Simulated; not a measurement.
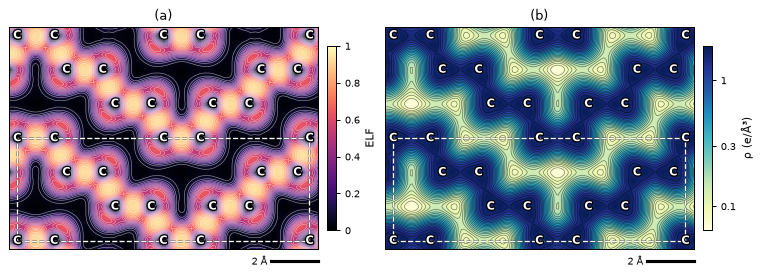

Figure 1: C. (a) ELF; (b) valence charge density (pseudo) on the (110) plane of the conventional cell.

Space group P6₃/mmc; a point of a scan over the structure, not its minimum; changed on purpose from its base cell (equal engineering shear yz, xz and xy +0.0000, equal normal strain along x, y and z +0.0100); computed pressure about −12 GPa in this cell; PAW files of the earlier set (soft_1).

Method: DFT PBE, scalar-relativistic, plane waves, PAW.

Core electrons are frozen (PAW), and the valence fields are smoothed inside the atomic spheres.

Input file:

```
crystal:
  lattice:
    - [2.5457512053, 0.0, 0.0]
    - [-1.2728756026, 2.2046852155, 0.0]
    - [0.0, 0.0, 12.5534036215]
  atoms:
    - { symbol: C, position: [0.0, 0.0, 0.1868593266] }
    - { symbol: C, position: [0.0, 0.0, 0.6868593266] }
    - { symbol: C, position: [0.0, 0.0, 0.3131406734] }
    - { symbol: C, position: [0.0, 0.0, 0.8131406734] }
    - { symbol: C, position: [0.3333333333, 0.6666666667, 0.5207665411] }
    - { symbol: C, position: [0.6666666667, 0.3333333333, 0.0207665411] }
    - { symbol: C, position: [0.3333333333, 0.6666666667, 0.9792334589] }
    - { symbol: C, position: [0.6666666667, 0.3333333333, 0.4792334589] }
    - { symbol: C, position: [0.3333333333, 0.6666666667, 0.6450950823] }
    - { symbol: C, position: [0.6666666667, 0.3333333333, 0.1450950823] }
    - { symbol: C, position: [0.3333333333, 0.6666666667, 0.8549049177] }
    - { symbol: C, position: [0.6666666667, 0.3333333333, 0.3549049177] }
basis:
  ecutwfc: 520.0
kpoints:
  mp_grid: { grid: [12, 12, 2] }
hamiltonian:
  xc: pbe
  pseudopotentials: { kind: paw, paw: { folder: soft_1 } }
scf:
  occupations: { method: gaussian, width: 0.05 }
output:
  forces: true
  stress: true
  eigenvalues: true
  write_density: true
  write_potential: true
  elf: true
  volumetric_format: npy
```

Command:

```sh
dft run input.yaml --threads 2 --pin off --max-ram 4096MiB --backend cpu --events-out ev --progress --plain --runs-dir out
```

Below, planes, directions and counts refer to the conventional cell (a = 2.55 Å, b = 2.55 Å, c = 12.55 Å, α = 90.00°, β = 90.00°, γ = 120.00°).

**Read the bonding off the picture.**

The plane passes through C nuclei.
C–C (1.56 Å): ρ at the midpoint is about 1.6 e/Å³; the ELF peaks at about 0.95 between the atoms: a shared electron pair.
Between the atoms the lowest density in this plane is 0.06 e/Å³.

**Metal or insulator at this level of theory?**

It is gapped, with a Kohn–Sham gap of 4.4 eV on the k-point mesh, an upper bound to the gap of this method.

Time and hardware: the PBE single point behind this (12 atoms in its input) took 10 s of wall time on 2 threads of Arm Neoverse N1, with a peak memory of 0.39 GiB. The host was shared with other jobs. The program was a development build.
